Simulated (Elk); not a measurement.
# Which kernel shows the exciton? All-electron spectra of Li2Se (Fm-3m), part 2 of 2

Can a cheap TDDFT kernel stand in for the Bethe-Salpeter equation in Li2Se (Fm-3m)?

Elk 11.2.3 (patched build); PBE with a scissors shift, linear response and BSE, all-electron APW+lo. Known limits of the many-body steps: not at the basis limit; coarse k mesh; bindings not settled in the k mesh.

So far. Step 8 (Adiabatic LDA kernel): ε(0) = 3.78, tallest peak 9.45 at 7.07 eV. Step 10 (BSE): ε(0) = 4.70, tallest peak 18.7 at 5.06 eV; lowest state 4.179 eV.

## Step 11: BSE, triplet (no exchange term)

Level of this step: Bethe-Salpeter equation on PBE with a scissors shift, all-electron APW+lo (Elk).

File elk.in:

```
tasks
  185
  186
  187

xctype
  20

rgkmax
  8.5

gmaxvr
  18.0

lmaxapw
  10

lmaxo
  8

nxlo
  2

lorbcnd
  .true.

autolinengy
  .true.

tshift
  .false.

ngridk
  4 4 4

vkloff
  0.05 0.15 0.25

nempty
  10

swidth
  0.00551

scissor
  0.04994

gmaxrf
  2.5

wplot
  274 100 0
  0.0 0.5049

optcomp
  1 1
  2 2
  3 3

nvbse
  4

ncbse
  4

hxbse
  .false.

sppath
  './'

avec
  -0.0000000000 5.6739026892 5.6739026892
  5.6739026892 -0.0000000000 5.6739026892
  5.6739026892 5.6739026892 0.0000000000

atoms
  2
  'Li.in'
  2
  0.2500000000 0.2500000000 0.2500000000
  0.7500000000 0.7500000000 0.7500000000
  'Se.in'
  1
  0.0000000000 0.0000000000 0.0000000000
```

Command:

```console
$ OMP_NUM_THREADS=8 elk > log
```

Numbers of over 12 decimals in the logs are rounded to 6 here.

Output:

```text
┌─────────────────────────────────┐
│ Elk code version 11.2.3 started │
└─────────────────────────────────┘

Info(readinput): the functional depends on the density's gradient
 muffin-tin radial points multiplied by    2.00000
 (not where nrmtscf is given)

┌────────────────────┐
│ Current task : 185 │
└────────────────────┘

Info(writehmlbse): setting up BSE Hamiltonian matrix
Info(hmldbse): 1 of 64 k-points
Info(hmldbse): 2 of 64 k-points
[... further progress lines ...]

Info(writehmlbse): BSE Hamiltonian matrix written to HMLBSE.OUT

┌────────────────────┐
│ Current task : 186 │
└────────────────────┘
Info(writeevbse): diagonalising the BSE Hamiltonian matrix

Info(writeevbse):
 BSE eigenvectors and eigenvalues written to EVBSE.OUT
 BSE eigenvalues written to EIGVAL_BSE.OUT

┌────────────────────┐
│ Current task : 187 │
└────────────────────┘

Info(dielectric_bse):
 dielectric tensor written to EPSILON_BSE_ij.OUT
 for components
  i = 1, j = 1
  i = 2, j = 2
  i = 3, j = 3

┌──────────────────┐
│ Elk code stopped │
└──────────────────┘
```

Wall time 32 s (8 threads of Arm Neoverse V2, shared host); peak memory 0.29 GiB.

The lowest triplet lies at 4.135 eV; without spin-orbit coupling triplets are dark, so no spectrum is read.

## Step 12: BSE, no direct term

elk.in: that of step 11 with these lines changed.

```diff
@@ -65,3 +65,3 @@
 
-hxbse
+hdbse
   .false.
```

Command:

```console
$ OMP_NUM_THREADS=8 elk > log
```

Output:

```text
┌─────────────────────────────────┐
│ Elk code version 11.2.3 started │
└─────────────────────────────────┘

Info(readinput): the functional depends on the density's gradient
 muffin-tin radial points multiplied by    2.00000
 (not where nrmtscf is given)

┌────────────────────┐
│ Current task : 185 │
└────────────────────┘

Info(writehmlbse): setting up BSE Hamiltonian matrix
Info(hmlxbse): 1 of 64 k-points
Info(hmlxbse): 2 of 64 k-points
[... further progress lines ...]

Info(writehmlbse): BSE Hamiltonian matrix written to HMLBSE.OUT

┌────────────────────┐
│ Current task : 186 │
└────────────────────┘
Info(writeevbse): diagonalising the BSE Hamiltonian matrix

Info(writeevbse):
 BSE eigenvectors and eigenvalues written to EVBSE.OUT
 BSE eigenvalues written to EIGVAL_BSE.OUT

┌────────────────────┐
│ Current task : 187 │
└────────────────────┘

Info(dielectric_bse):
 dielectric tensor written to EPSILON_BSE_ij.OUT
 for components
  i = 1, j = 1
  i = 2, j = 2
  i = 3, j = 3

┌──────────────────┐
│ Elk code stopped │
└──────────────────┘
```

Wall time 14 s (8 threads); peak memory 0.32 GiB.

ε(0) = 3.70, tallest peak 8.92 at 7.12 eV; lowest state 4.892 eV.

## Step 13: BSE, fewer transitions

elk.in: that of step 12 with these lines changed.

```diff
@@ -60,9 +60,6 @@
 nvbse
-  4
+  3
 
 ncbse
-  4
-
-hdbse
-  .false.
+  3
```

Command:

```console
$ OMP_NUM_THREADS=8 elk > log
```

Output:

```text
┌─────────────────────────────────┐
│ Elk code version 11.2.3 started │
└─────────────────────────────────┘

Info(readinput): the functional depends on the density's gradient
 muffin-tin radial points multiplied by    2.00000
 (not where nrmtscf is given)

┌────────────────────┐
│ Current task : 185 │
└────────────────────┘

Info(writehmlbse): setting up BSE Hamiltonian matrix
Info(hmlxbse): 1 of 64 k-points
Info(hmlxbse): 7 of 64 k-points
[... further progress lines ...]

Info(writehmlbse): BSE Hamiltonian matrix written to HMLBSE.OUT

┌────────────────────┐
│ Current task : 186 │
└────────────────────┘
Info(writeevbse): diagonalising the BSE Hamiltonian matrix

Info(writeevbse):
 BSE eigenvectors and eigenvalues written to EVBSE.OUT
 BSE eigenvalues written to EIGVAL_BSE.OUT

┌────────────────────┐
│ Current task : 187 │
└────────────────────┘

Info(dielectric_bse):
 dielectric tensor written to EPSILON_BSE_ij.OUT
 for components
  i = 1, j = 1
  i = 2, j = 2
  i = 3, j = 3

┌──────────────────┐
│ Elk code stopped │
└──────────────────┘
```

Run time: 31 s. Hardware: 8 threads; peak memory 0.29 GiB; 4.5 min of CPU time.

ε(0) = 4.42, tallest peak 17.9 at 5.06 eV; lowest state 4.181 eV.

## Step 14: BSE, beyond Tamm-Dancoff

elk.in: that of step 13 with these lines changed.

```diff
@@ -60,6 +60,9 @@
 nvbse
-  3
+  4
 
 ncbse
-  3
+  4
+
+bsefull
+  .true.
```

Command:

```console
$ OMP_NUM_THREADS=8 elk > log
```

Output:

```text
┌─────────────────────────────────┐
│ Elk code version 11.2.3 started │
└─────────────────────────────────┘

Info(readinput): the functional depends on the density's gradient
 muffin-tin radial points multiplied by    2.00000
 (not where nrmtscf is given)

┌────────────────────┐
│ Current task : 185 │
└────────────────────┘

Info(writehmlbse): setting up BSE Hamiltonian matrix
Info(hmlxbse): 1 of 64 k-points
Info(hmlxbse): 2 of 64 k-points
[... further progress lines ...]

Info(writehmlbse): BSE Hamiltonian matrix written to HMLBSE.OUT

┌────────────────────┐
│ Current task : 186 │
└────────────────────┘
Info(writeevbse): diagonalising the BSE Hamiltonian matrix

Info(writeevbse):
 BSE eigenvectors and eigenvalues written to EVBSE.OUT
 BSE eigenvalues written to EIGVAL_BSE.OUT

┌────────────────────┐
│ Current task : 187 │
└────────────────────┘

Info(dielectric_bse):
 dielectric tensor written to EPSILON_BSE_ij.OUT
 for components
  i = 1, j = 1
  i = 2, j = 2
  i = 3, j = 3

┌──────────────────┐
│ Elk code stopped │
└──────────────────┘
```

It took 98 s on 8 threads; peak memory 0.37 GiB; 9.7 min of CPU time.

ε(0) = 4.72, tallest peak 19.0 at 5.06 eV; lowest state 4.179 eV.

## Step 15: BSE, more valence bands than there are

elk.in: that of step 14 with these lines changed.

```diff
@@ -60,3 +60,3 @@
 nvbse
-  4
+  200
 
@@ -64,5 +64,2 @@
   4
-
-bsefull
-  .true.
```

Command:

```console
$ OMP_NUM_THREADS=8 elk > log
```

Output:

```text
┌─────────────────────────────────┐
│ Elk code version 11.2.3 started │
└─────────────────────────────────┘

Info(readinput): the functional depends on the density's gradient
 muffin-tin radial points multiplied by    2.00000
 (not where nrmtscf is given)

┌────────────────────┐
│ Current task : 185 │
└────────────────────┘

Error(genidxbse): not enough valence states, reduce nvbse
```

The job ended after 0.42 s (8 threads; peak memory 0.12 GiB).

The run stopped with an error after 0.42 s.

The program's words: Error(genidxbse): not enough valence states, reduce nvbse

The fault put into this input: more valence bands than there are.

## Step 16: The spectra together

All on the shifted 4×4×4 mesh, broadened by 0.15 eV. Times are wall times on 8 threads of Arm Neoverse V2, shared host, good to a factor of about two. BSE times leave out the screening step.

```csv
level,ε(0),tallest peak (eV),height,lowest state (eV),binding (eV),time
independent particles,4.24,7.07,12.7,-,-,1.8 s
RPA with local fields,3.64,7.07,8.85,-,-,4.7 s
bootstrap kernel,4.15,6.32,11.3,-,-,4.8 s
adiabatic LDA kernel,3.78,7.07,9.45,-,-,6.3 s
BSE,4.70,5.06,18.7,4.179,0.704,43 s
"BSE, triplet (no exchange term)",-,-,-,4.135,0.748,32 s
"BSE, no direct term",3.70,7.12,8.92,4.892,-0.009,14 s
"BSE, fewer transitions",4.42,5.06,17.9,4.181,0.702,31 s
"BSE, beyond Tamm-Dancoff",4.72,5.06,19.0,4.179,0.704,98 s
```

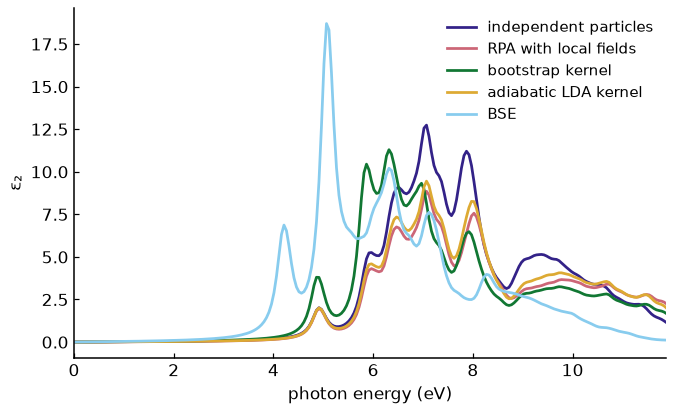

ε₂ at each level.

## Step 17: Summary of results

```
PBE gap               : 2.98 eV
TB09 gap              : 4.14 eV (loop not fully converged; the shift rests on it)
lowest exciton, BSE   : 4.18 eV (not settled in the k mesh)
kernel nearest to BSE : bootstrap kernel
```

**Reading.** Judged by the weight under ε₂ up to 1 eV above the direct gap, bootstrap kernel comes nearest to BSE (35 % of it); the others hold 17 % (independent particles), 16 % (adiabatic LDA kernel) and 15 % (RPA with local fields). BSE puts the lowest exciton at 4.18 eV, 0.70 eV under the least direct gap on this mesh; one mesh cell's Coulomb term is 0.74 eV, so the binding is not shown settled. Local fields lower ε(0) from 4.24 to 3.64. BSE gives 4.70 from its narrow window of bands, against 3.70 without the direct term. No kernel puts its tallest peak under the direct gap; smaller peaks under it are not judged by this test. The variant «triplet (no exchange term)» moves the lowest state by −0.044 eV. The variant «no direct term» moves the lowest state by +0.713 eV. The variant «fewer transitions» moves the lowest state by +0.002 eV. The variant «beyond Tamm-Dancoff» moves the lowest state by under 1 meV. The mesh is coarse, so peak shapes are jagged and only trends between levels carry over. The shifted mesh breaks the symmetry, so axes that should agree can differ.

[Paths, hosts, dates, memory and timing lines, banners, echoed tables and standing remarks are left out of the program output.]

[Logs are printed without paths, hosts, clocks, repeated set-up lines and the standing remarks that a program may print on its own settings, such as how far it seeks lower states.]

[Runs of the session that timed out or met a known fault of the program may be left out.]

[Hosts, paths, dates, database ids (printed as entryN), source tags and the programs' standing remarks are cut or masked in the printed files.]
